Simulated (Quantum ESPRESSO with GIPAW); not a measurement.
# Reading a static ¹⁹F powder pattern: KY₃F₁₀

KY₃F₁₀ in the cubic space group Fm3̄m. The magnetic shielding tensors come from a GIPAW calculation (PBEsol, Quantum ESPRESSO), after the atoms had been relaxed in the given cell. Shifts (zero: CFCl₃) follow from the shieldings by a line fitted to 14 measured values of other solids, which scatter about it by 7.1 ppm. The plot shows what one of the F sites, F(1), would give in a powder that doesn't spin, from the shielding tensor alone; couplings to other nuclei are left out, and 6.3 ppm of broadening is added. The tensor is scaled by the slope of the line, as the shift is.

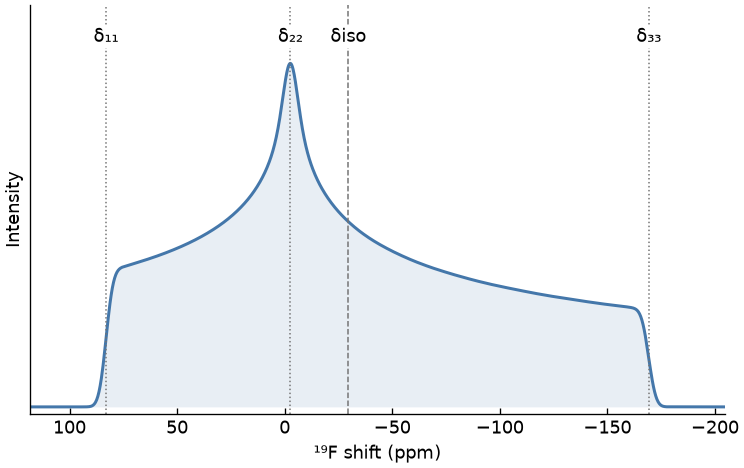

F(1) has two Y and two K at 2.20 to 3.20 Å. The pattern begins at δ₁₁ = 83.0 ppm, peaks at δ₂₂ = −2.7 ppm and ends at δ₃₃ = −169.2 ppm: the shifts with the field along each of the tensor's own axes. The span is 252.2 ppm and the skew 0.32; the mean of the three, −29.6 ppm, is where the line stands under fast magic-angle spinning.

Wall times in the study that this comes from, which may hold more runs than are used here (PBEsol, KY3F10, 28 atoms, k-mesh 2×2×2, cutoff 55 Ry), all on 4 MPI ranks of Arm Neoverse V1, shared host:

| program | run | wall time |
| --- | --- | --- |
| Quantum ESPRESSO's pw.x | SCF | 3.1 min |
| Quantum ESPRESSO's gipaw.x | NMR shieldings | 32 min |

Each time is that of one step. Some steps read the files of earlier runs, which need not all be listed here.

[This study's Quantum ESPRESSO runs used a patched development version (8.0dev).]
